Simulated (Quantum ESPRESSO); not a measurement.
# Match the bands to the compounds

MoSe₂ and WSe₂ in one structure type (P6₃/mmc), both computed with PBE in Quantum ESPRESSO. They differ in one element alone, Mo and W, which stand in one column of the periodic table. Each panel has its zero at its own valence-band top.

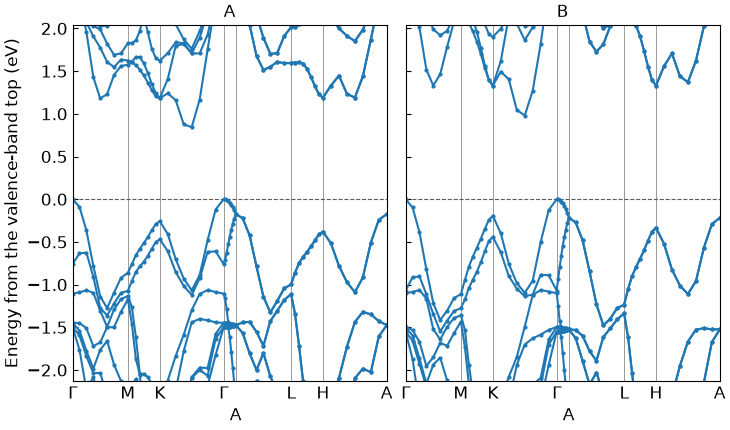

**Which panel shows which compound? The gap rises down the column in these runs.**

A is MoSe₂ and B is WSe₂.

```
compound  a (Å)  gap on the path (eV)      kind  valence top                               conduction bottom
   MoSe₂   3.29                  0.84  indirect            Γ  between Γ and K (about 50 % of the way from Γ)
    WSe₂   3.29                  0.98  indirect            Γ  between K and Γ (about 50 % of the way from K)
```

Both gaps are indirect on this path. Spin–orbit coupling is left out, which matters most for the heaviest of them.

Wall times in the study that this comes from, which may hold more runs than are used here (Quantum ESPRESSO's pw.x, PBE, 6 atoms, cutoff 104 Ry), on shared hosts:

| run | formula | k-mesh | hardware | wall time |
| --- | --- | --- | --- | --- |
| SCF | MoSe2 | 6×6×2 | 8 MPI ranks of Arm Neoverse V2 | 66 s |
| bands at fixed density | MoSe2 | – | 8 MPI ranks of Arm Neoverse V2 | 58 s |
| SCF | WSe2 | 6×6×2 | 8 MPI ranks of Intel Xeon 6975P-C (Granite Rapids) | 46 s |
| bands at fixed density | WSe2 | – | 8 MPI ranks of Intel Xeon 6975P-C (Granite Rapids) | 56 s |

Each time is that of one step. Some steps read the files of earlier runs, which need not all be listed here.

[This study's Quantum ESPRESSO runs used version 7.5.]
